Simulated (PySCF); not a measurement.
# U-revPBE/cc-pVTZ run of NS (Mononitrogen monosulfide)

Aim: the energy change on altering one bond length of NS (Mononitrogen monosulfide) at U-revPBE/cc-pVTZ, from 2 runs. Input form: a Python script.

The results are computed with PySCF 2.14.0.

4 further runs of the same task are left out: 4 set aside as unsound or not needed.

**What was measured.**

From NIST CCCBDB, for the gas: dipole moment 1.81 D.

How close the calculation comes is told below.

### Step 1. The system as given

The species is NS (2 atoms), meant as a doublet with charge 0. As SMILES, `[N]=S`. Geometry: relaxed at PBE0-D4/def2-TZVP.

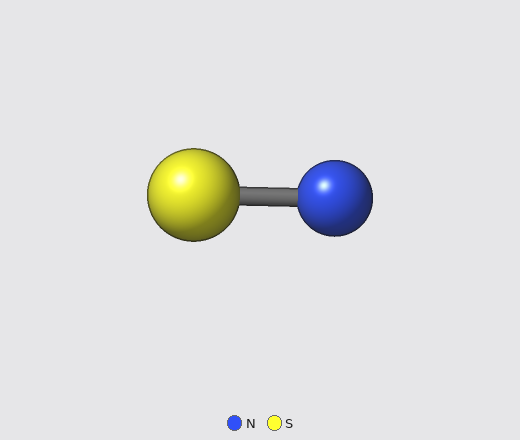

The structure, seen from a chosen angle (nitrogen blue, sulfur yellow).

### Step 2. A single-point energy at U-revPBE/cc-pVTZ

The input, input.py:

```python
from pyscf import gto, dft

system = gto.M(
    atom='''
N        0.000000       0.000000      -0.011220
S        0.000000       0.000000       1.474400
''',
    spin=1,
    max_memory=1860,
    charge=0,
    verbose=3,
    basis='cc-pvtz',
)

mf = dft.UKS(system)
mf.xc = 'revpbe'
mf.grids.level = 5
mf.conv_tol = 1e-10
mf.kernel()
if not mf.converged:
    mf = mf.newton().run(mf.mo_coeff, mf.mo_occ)

energy = mf.e_tot
print('Final energy', energy)
```

Run with:

```console
$ OMP_NUM_THREADS=1 python input.py
```

Standard output:

```text
WARN: HOMO -0.1610895851837 >= LUMO -0.161089585183701

converged SCF energy = -452.819861984344  <S^2> = 0.75360657  2S+1 = 2.0036033
Final energy -452.81986198434413
```

Wall time 7.2 s (1 thread of Arm Neoverse V1, shared host); peak memory 0.31 GiB.

### Step 3. The distorted shape at the same level

The input, calc.py:

```python
from pyscf import gto, dft

mol = gto.M(
    atom='N -0.000000 -0.000000 -1.794000; S 0.000000 0.000000 1.474400',
    basis='cc-pvtz',
    verbose=4,
    max_memory=1860,
    spin=1,
)

mf = dft.UKS(mol, xc='revpbe')
mf.grids.level = 5
mf.conv_tol = 1e-10
mf.kernel()
if not mf.converged:
    mf = mf.newton().run(mf.mo_coeff, mf.mo_occ)

etot = mf.e_tot
print('E(%s) = %.9f' % ('REVPBE', etot))
```

Run with:

```console
$ OMP_NUM_THREADS=1 python calc.py
```

Standard output:

```text
PySCF version 2.14.0

[INPUT] num. atoms = 2
[INPUT] num. electrons = 23
[INPUT] charge = 0
[INPUT] spin (= nelec alpha-beta = 2S) = 1
[INPUT] symmetry False subgroup None
[INPUT] Mole.unit = angstrom
[INPUT] Symbol           X                Y                Z      unit          X                Y                Z       unit  Magmom
[INPUT]  1 N      0.000000000000   0.000000000000  -1.794000000000 AA    0.000000000000   0.000000000000  -3.390168667470 Bohr   0.0
[INPUT]  2 S      0.000000000000   0.000000000000   1.474400000000 AA    0.000000000000   0.000000000000   2.786212198059 Bohr   0.0

nuclear repulsion = 18.1335967516338
number of shells = 18
number of NR pGTOs = 101
number of NR cGTOs = 64
basis = cc-pvtz
ecp = {}

[... 38 lines left out ...]
WARN: HOMO -0.196264558942838 >= LUMO -0.196264558942839
[... 38 lines left out ...]
WARN: HOMO -0.418938120544163 >= LUMO -0.4208473173783
[... 19 lines left out ...]
WARN: HOMO -0.234722800099763 >= LUMO -0.237589075074581
[... 64 lines left out ...]
converged SCF energy = -452.635707317446  <S^2> = 2.6609168  2S+1 = 3.4122818
E(REVPBE) = -452.635707317
```

Wall time 15 s (1 thread of Arm Neoverse V1, shared host); peak memory 0.31 GiB.

### Step 4. Summary of results

At U-revPBE/cc-pVTZ:

```
                                                         quantity          value
                                        first shape: total energy  -452.81986 Eh
                                       first shape: dipole moment         1.74 D
                  first shape: HOMO energy (highest over α and β)       -4.68 eV
                   first shape: LUMO energy (lowest over α and β)       -4.47 eV
                                                first shape: ⟨S²⟩          0.754
                                    distorted shape: total energy  -452.63571 Eh
                                   distorted shape: dipole moment         0.16 D
              distorted shape: HOMO energy (highest over α and β)       -6.02 eV
               distorted shape: LUMO energy (lowest over α and β)       -5.43 eV
                                            distorted shape: ⟨S²⟩          2.661
energy change with the N1–S2 bond stretched from 1.486 to 3.268 Å       5.011 eV
```

In words: With the N1–S2 bond stretched from 1.486 to 3.268 Å the energy rises by 5.01 eV (483 kJ/mol). The first shape isn't relaxed at this level, so the change isn't measured from a minimum. The measured dipole moment is 1.81 D (NIST CCCBDB); the computed value is 0.07 D (4 %) too low. ⟨S²⟩ (distorted shape) is 2.66 where a pure doublet has 0.75: the reference is spin-contaminated.
